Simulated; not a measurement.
# CsGeBr3: band-structure calculation

- system: CsGeBr3 (5 atoms in the cell)
- method: DFT, PBE, plane waves, PAW, no spin polarisation

The structure derives from a Materials Project entry. The geometry comes from this level: r2SCAN. Figures and captions count atoms from 1; the log counts them from 0 in places.

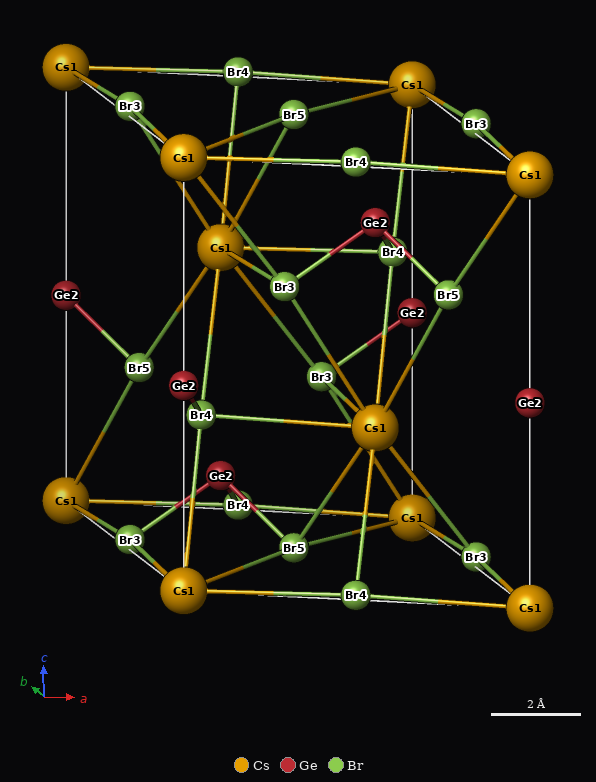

Figure 1. The structure (ball-and-stick view of the cell 3 times as large as that of the calculation, set on its symmetry axes, seen slightly off an axis; atoms are numbered from 1 in the order of the input). An atom can appear more than once, as a periodic image.

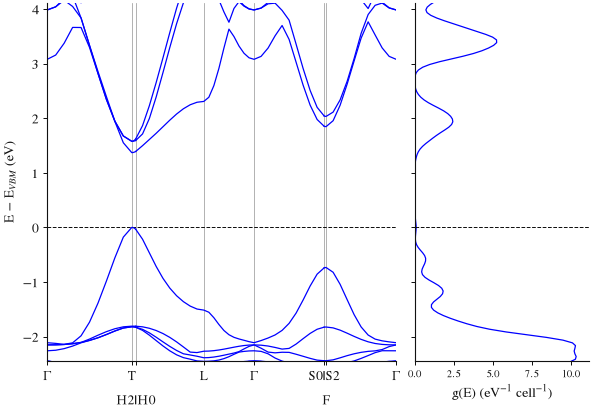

Figure 2. Band structure along Γ–T–H2|H0–L–Γ–S0|S2–F–Γ and density of states (the curve is built from the levels of the k mesh with Gaussians 0.3 eV wide, which also blur the band edges), with energies from the valence-band top. There is a gap of 1.37 eV on this path, direct, at T.

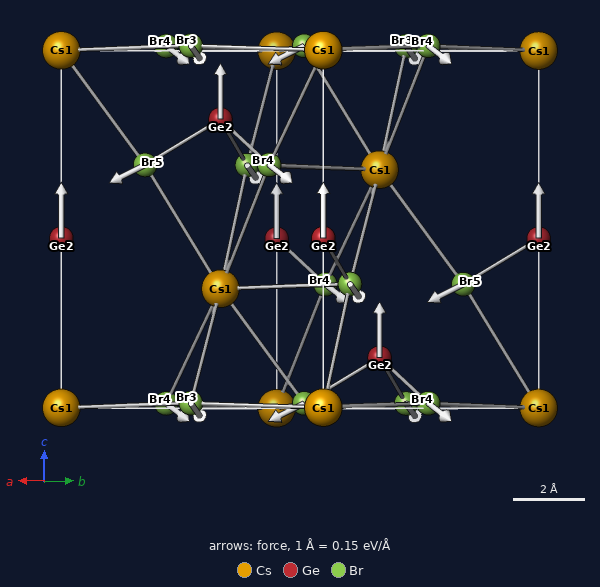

Figure 3. Forces on the atoms as white arrows (ball-and-stick view of the cell 3 times as large as that of the calculation, set on its symmetry axes, seen at an oblique angle; atoms are numbered from 1 in the order of the input); the smallest are left out. The largest act on Ge2 (0.24 eV/Å); all 3 Br atoms (0.18 eV/Å). The geometry is not a stationary point of this energy.

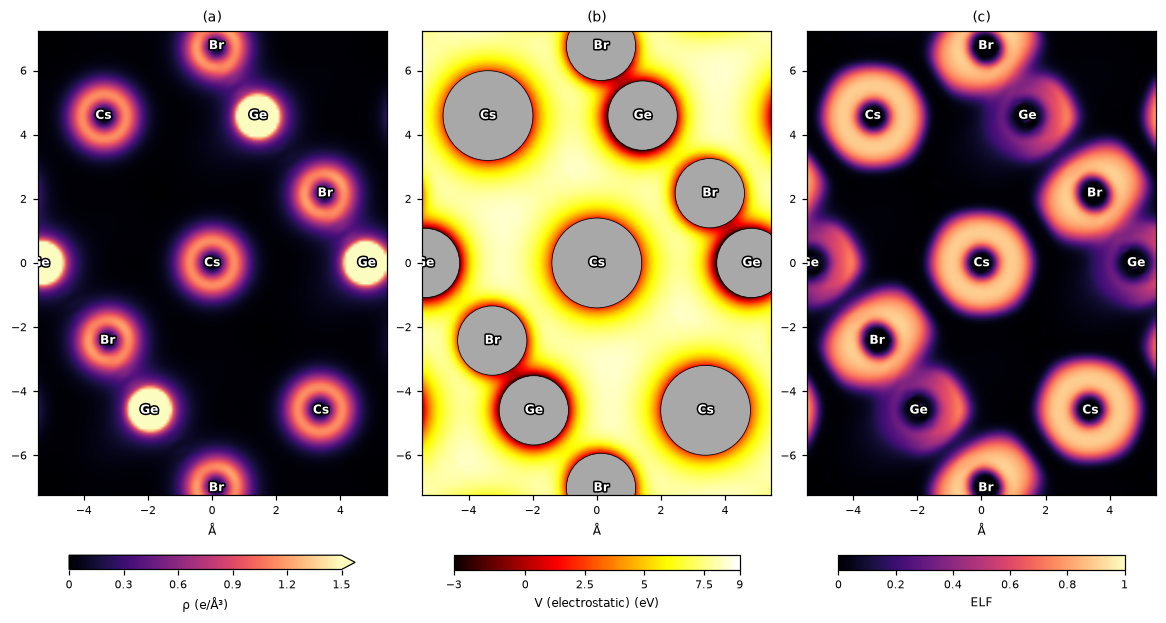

Figure 4. (a) valence electron density; (b) electrostatic potential energy of an electron; (c) electron localisation function on the (110) plane of the conventional cell. Grey discs, where drawn, cover atomic cores. Atoms in the plane: Cs, Ge and Br. Ge–Br (2.53 Å): ρ at the midpoint is about 0.46 e/Å³, with its minimum of 0.38 e/Å³ about 1.1 Å from Ge; the ELF is about 0.60 at the midpoint. Cs–Br (4.06 Å): ρ at the midpoint is about 0.03 e/Å³; the ELF is about 0 at the midpoint, as expected for two separate closed shells. Away from the nuclei the density in this plane falls to 0.005 e/Å³ at its lowest. The strong features right at Cs lie inside the PAW spheres (semicore, d or f shells) and say nothing about bonding. Outside the cores the potential energy rises away from the atoms and is highest about 2.1 Å from the nearest atoms; outside the discs it spans about 11 eV, and its zero is arbitrary. The fields are those of the smooth PAW valence density.

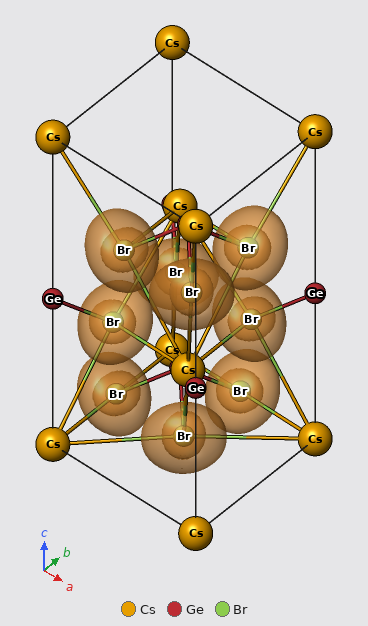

Figure 5. Isosurface of the electron localisation function at 0.8 (orange), seen at an oblique angle. Only the valence region is drawn (cores and ρ < 0.01 e/Å³ removed). Sticks mark near contacts. The outline is the cell set on symmetry axes. Profiles from the grid: Ge–Br (2.53 Å): the ELF is about 0.60 at the midpoint. Cs–Br (3.98 Å): the ELF is about 0 at the midpoint, as expected for two separate closed shells.

The input that produced these results follows, with the program's output.

Input file
```yaml
crystal:
  lattice:
    - [3.9788863343, 2.2972110962, 3.391945579]
    - [-3.9788863343, 2.2972110962, 3.391945579]
    - [0.0, -4.5944221923, 3.391945579]
  atoms:
    - { symbol: Cs, position: [0.0011019741, 0.0011019741, 0.0011019741] }
    - { symbol: Ge, position: [0.4748105378, 0.4748105378, 0.4748105378] }
    - { symbol: Br, position: [0.0318346927, 0.5051263978, 0.5051263978] }
    - { symbol: Br, position: [0.5051263978, 0.5051263978, 0.0318346927] }
    - { symbol: Br, position: [0.5051263978, 0.0318346927, 0.5051263978] }
kpoints:
  mp_grid: { grid: [4, 4, 4] }
  band_path:
    path:
      - [[0.0, 0.0, 0.0], [0.5, 0.5, 0.5], [0.5275507113867, 0.4724492886133, 0.5]]
      - [[0.5, -0.4724492886133, 0.4724492886133], [0.5, -1.443345574091e-17, -1.443345574091e-17], [0.0, 0.0, 0.0], [0.4862246443066, -0.4862246443066, -1.403265089483e-18]]
      - [[0.5137753556934, -2.886691148182e-17, 0.4862246443066], [0.5, -2.886691148182e-17, 0.5], [0.0, 0.0, 0.0]]
    npoints: 10
hamiltonian:
  xc: pbe
scf:
  occupations: { method: fermi_dirac, width: 0.02 }
  n_extra_bands: 5
output:
  forces: true
  stress: true
  eigenvalues: true
  write_density: true
  write_potential: true
  elf: true
  volumetric_format: npy
```

Command:
```bash
dft run input.yaml --threads 4 --pin off --max-ram 5529MiB --backend cpu --events-out ev --progress --plain --runs-dir out
```

What the program printed
```
scf.n_extra_bands = 5 over 22 filled bands (N_el = 44.0): the run solves 27 bands
Engine: dft, aarch64-unknown-linux-gnu
Pseudopotentials: kind: paw
Pseudopotential: Cs, paw, valence charge 9, recommended cutoff 420 eV (normal), Cs.paw
Pseudopotential: Ge, paw, valence charge 14, recommended cutoff 420 eV (normal), Ge.paw
Pseudopotential: Br, paw, valence charge 7, recommended cutoff 420 eV (normal), Br.paw
Functional definition: PBE
  parameter kappa = 0.804
  parameter beta = 0.06672455060314922
  exchange = pbe_x(kappa = kappa, mu = beta*pi^2/3)
  correlation = pbe_c(beta = beta)
Crystal: 5 atoms, lattice volume = 186.021 Å³
Basis set: ecut = 420 eV, 3635 PW (Γ), exchange–correlation on 80×80×80 points (8 copies of the dense FFT grid, shifted against one another)
Bands: 27, of which v1, the nominal top of the filled ones, is band 22 counted from 1 (21 counted from 0)
Symmetry: 6 space group operations
Space group: R3m (ITA 160), of the structure as read, at distance tolerance 5.7e-5 Å
k-points: 13 of 64 (time reversal used)
Non-local potential: Cs, projectors of the file, l = 0: 3, l = 1: 2, l = 2: 2, l = 3: 2
Non-local potential: Ge, projectors of the file, l = 0: 2, l = 1: 2, l = 2: 3, l = 3: 1
Non-local potential: Br, projectors of the file, l = 0: 2, l = 1: 2, l = 2: 2
PAW form: soft (Blöchl's): semilocal exchange-correlation on the pseudo side does not see the compensation charge
PAW one-centre angular grid: Cs, 194 points (default); XC on 64 Gauss nodes
PAW one-centre angular grid: Ge, 590 points (default); XC on 64 Gauss nodes
PAW one-centre angular grid: Br, 110 points (default); XC on 64 Gauss nodes
Initial density: superposition of atomic densities (neutral atoms: chi_scale 0, normalization atom), corrected by the library's trained network
Initial wavefunctions: pseudopotential atomic-orbital guess
Functional: x = pbe(κ = 0.804, μ = 0.2195149727645171), c = pbe(β = 0.06672455060314922)
SCF iter   1: F=—  HF=-18320.951310 eV  |F-HF|=—  |Δ(HF+E_count)|=         —  Δρ=1.03e-3  dr2=2.62e-3  ethr=1.77e-3  ⟨swp⟩=8.5  Hψ=1837  notcnv=0
preconditioner: auto → Resta (q_TF=auto, 2.146 Å⁻¹)  ε∞=3.2  [insulator: Δε(μ)=1.381 eV  Ē_g=10.340 eV  σ=0.020 eV  W_gap=1.00  n_scr=26 (ndim 8)  ℏωp=15.4 eV  f_vac=0.043  D(μ)=0.00/eV (n_scr^D=0)  ε∞_Penn≈3.2]
SCF iter   2: F=—  HF=-18320.949997 eV  |F-HF|=—  |Δ(HF+E_count)|=   1.31e-3  Δρ=4.51e-4  dr2=2.46e-4  ethr=5.96e-6  ⟨swp⟩=3.3  Hψ=957  notcnv=0  defer=11
SCF iter   3: F=—  HF=-18320.950158 eV  |F-HF|=—  |Δ(HF+E_count)|=   1.61e-4  Δρ=1.86e-4  dr2=4.09e-5  ethr=5.60e-7  ⟨swp⟩=2.5  Hψ=592  notcnv=0  defer=11
SCF iter   4: F=—  HF=-18320.950249 eV  |F-HF|=—  |Δ(HF+E_count)|=   9.03e-5  Δρ=3.04e-5  dr2=1.54e-6  ethr=9.30e-8  ⟨swp⟩=2.0  Hψ=592  notcnv=0  defer=11
SCF iter   5: F=—  HF=-18320.950250 eV  |F-HF|=—  |Δ(HF+E_count)|=   1.72e-6  Δρ=1.34e-5  dr2=3.39e-7  ethr=3.50e-9  ⟨swp⟩=2.0  Hψ=624  notcnv=0  defer=11
SCF iter   6: F=-18320.950251 eV  HF=-18320.950251 eV  |F-HF|=5.92e-8  |Δ(HF+E_count)|=   5.05e-7  Δρ=3.78e-6  dr2=4.05e-8  ethr=2.27e-10  ⟨swp⟩=14.4  Hψ=2849  notcnv=0
SCF 1 converged in 6 iterations: F = -18320.950251 eV  dr2 = 4.05e-8
  greatest PAW one-centre occupation: 0.998 electrons in one spin orbital (limit 2), on the Ge atom at site 1 (counted from 0), in its partial waves of l = 2
NSCF: frozen V_eff on 73 k-points
SCF converged after 6 iterations
Free energy (F): -18320.950251 eV
Harris-Foulkes:  -18320.950251 eV  (|F-HF|=5.92e-8)
Internal energy: -18320.950251 eV  (E = F + TS)
E sigma→0 (E₀):  -18320.950251 eV
Fermi energy:    4.462992 eV
--- Per-component energies (eV) ---
  E_band       = -329.444385
  E_kinetic    = 650.816583
  E_local      = -4151.641894  (includes V_loc(G=0)·N_el)
  E_nonlocal   = 654.343710
  E_hartree    = 1687.454054
  E_xc         = -1042.754547
  E_vxc        = -500.541033  (∫ρ·V_xc dr)
  E_paw        = -13820.579545  (= ΣΔE_a)
  E_vpaw       = -357.328561  (= ΣTr[D̂ρ^β])
  E_aug_tail   = 0.000271  (compensation charges beyond the density's cutoff)
  E_ewald      = -2298.588883
  E_smearing   = -0.000000  (= −TS)
  E_closure    = 0.000000  (closes the sum)
  Σ components = -18320.950251   (vs F -18320.950251, Δ=0.00e0)
--- Forces (eV/Å), atoms counted from 1 ---
  atom   1  Cs    -0.00000000    -0.00000000    -0.00615431
  atom   2  Ge     0.00000000     0.00000000     0.24344106
  atom   3  Br    -0.13794781    -0.07964421    -0.07908987
  atom   4  Br     0.00000000     0.15928841    -0.07908987
  atom   5  Br     0.13794781    -0.07964421    -0.07908987
  max |Σ_I F_I| component: 1.71e-5 eV/Å
--- Stress (GPa, compression-positive) ---
        0.887147       0.000000       0.000000
        0.000000       0.887147      -0.000000
        0.000000      -0.000000       0.748029
  P = ⅓ Tr σ = 0.8408 GPa (8.408 kbar)
--- Band table (eV; the first three rows and the last of 13) ---
  k-point 0: bands = ["-21.0388", "-21.0388", "-21.0131", "-21.0131", "-20.9989", "-17.6722", "-11.4757", "-10.7932", "-10.7932", "-4.4934", "-4.4934", "-4.4899", "-3.5141", "-0.8816", "-0.8816", "-0.2449", "1.3313", "1.3313", "1.5179", "1.6258", "1.6258", "1.6659", "6.8571", "7.7614", "7.7614", "7.9681", "8.3339"]
  k-point 1: bands = ["-21.0388", "-21.0386", "-21.0131", "-21.0130", "-20.9989", "-17.6713", "-11.4198", "-10.8570", "-10.7919", "-4.4850", "-4.4835", "-4.4759", "-3.7946", "-0.8401", "-0.7902", "0.2852", "1.2073", "1.2871", "1.4098", "1.4571", "1.5658", "1.8123", "7.4103", "7.5360", "8.1684", "8.2146", "8.2820"]
  k-point 2: bands = ["-21.0388", "-21.0383", "-21.0131", "-21.0129", "-20.9989", "-17.6704", "-11.3472", "-10.9376", "-10.7906", "-4.4750", "-4.4736", "-4.4664", "-4.0130", "-0.7953", "-0.7149", "0.5665", "1.0905", "1.2655", "1.3248", "1.3902", "1.5100", "2.2632", "6.0859", "8.2801", "8.4664", "8.7279", "8.9410"]
  k-point 12: bands = ["-21.0381", "-21.0381", "-21.0128", "-21.0128", "-20.9990", "-17.6676", "-11.1577", "-10.9332", "-10.9332", "-5.0283", "-4.5428", "-4.5428", "-4.5411", "0.3704", "0.4557", "0.4557", "0.8556", "0.8556", "1.9576", "1.9576", "1.9691", "3.7779", "5.1481", "5.3554", "5.3554", "8.3718", "8.8079"]
```

File v_z.tsv
```
# z_ang	v_es[eV]	v_tot[eV]
# format = dft-planar-average/11
# xc	pbe
# density_cutoff_ev	1680
# datasets	Cs=:simpson_from_first_knot:soft	Ge=:simpson_from_first_knot:soft	Br=:simpson_from_first_knot:soft
# lattice	3.978886334	2.297211096	3.391945579
# lattice	-3.978886334	2.297211096	3.391945579
# lattice	0.000000000	-4.594422192	3.391945579
# sites	5
# site	55	0.000000000	0.000000000	0.011213509
# site	32	0.000000000	0.000000000	4.831594514
# site	35	-1.883173898	-1.087250957	3.534704049
# site	35	0.000000000	2.174501913	3.534704049
# site	35	1.883173898	-1.087250957	3.534704049
0.000000	-1.136475e0	-1.038057e1
0.142772	-1.342892e0	-1.067576e1
0.285543	-1.134009e0	-1.028863e1
0.428315	-5.013496e-1	-9.245347e0
0.571087	5.591462e-1	-7.631691e0
0.713858	2.003559e0	-5.609042e0
0.856630	3.631534e0	-3.468506e0
0.999402	5.077615e0	-1.577324e0
1.142174	6.028818e0	-2.509369e-1
1.284945	6.512256e0	4.655118e-1
1.427717	6.705706e0	6.914308e-1
1.570489	6.641947e0	4.512752e-1
1.713260	6.291792e0	-2.345717e-1
1.856032	5.596476e0	-1.437806e0
1.998804	4.427985e0	-3.252139e0
2.141575	2.584333e0	-5.790963e0
2.284347	2.031305e-1	-8.877188e0
2.427119	-2.202094e0	-1.201508e1
2.569890	-4.125152e0	-1.464024e1
2.712662	-5.295954e0	-1.633075e1
2.855434	-5.627084e0	-1.686342e1
2.998206	-5.121161e0	-1.617142e1
3.140977	-3.831782e0	-1.433586e1
3.283749	-1.846480e0	-1.158115e1
3.426521	6.546979e-1	-8.288917e0
3.569292	3.212625e0	-5.024741e0
3.712064	5.177668e0	-2.373829e0
3.854836	6.272864e0	-6.019373e-1
3.997607	6.808408e0	5.478671e-1
4.140379	7.076651e0	1.248944e0
4.283151	7.122283e0	1.551471e0
4.425922	6.975299e0	1.524145e0
4.568694	6.621304e0	1.039440e0
4.711466	6.000214e0	1.036610e-1
4.854238	5.164951e0	-1.166339e0
4.997009	4.202674e0	-2.642922e0
5.139781	3.047842e0	-4.344704e0
5.282553	1.732727e0	-6.194519e0
5.425324	4.706285e-1	-7.978205e0
5.568096	-5.212713e-1	-9.443687e0
```

Results in brief

| quantity | value |
| --- | --- |
| outcome | converged |
| space group (tolerance 0.01 Å) | R3m (160) |
| electrons treated | 44 |
| free energy | −18320.9503 eV |
| Fermi energy | 4.463 eV |
| gap on the k-point mesh | 1.37 eV |
| pressure | 0.84 GPa |
| largest force (length of the vector) | 0.243 eV/Å |
| hardware | 4 threads of Arm Neoverse V1, 24 GiB of memory available, shared host |
| wall time | 7.4 s (CPU time 28 s) |
| peak memory | 0.57 GiB |
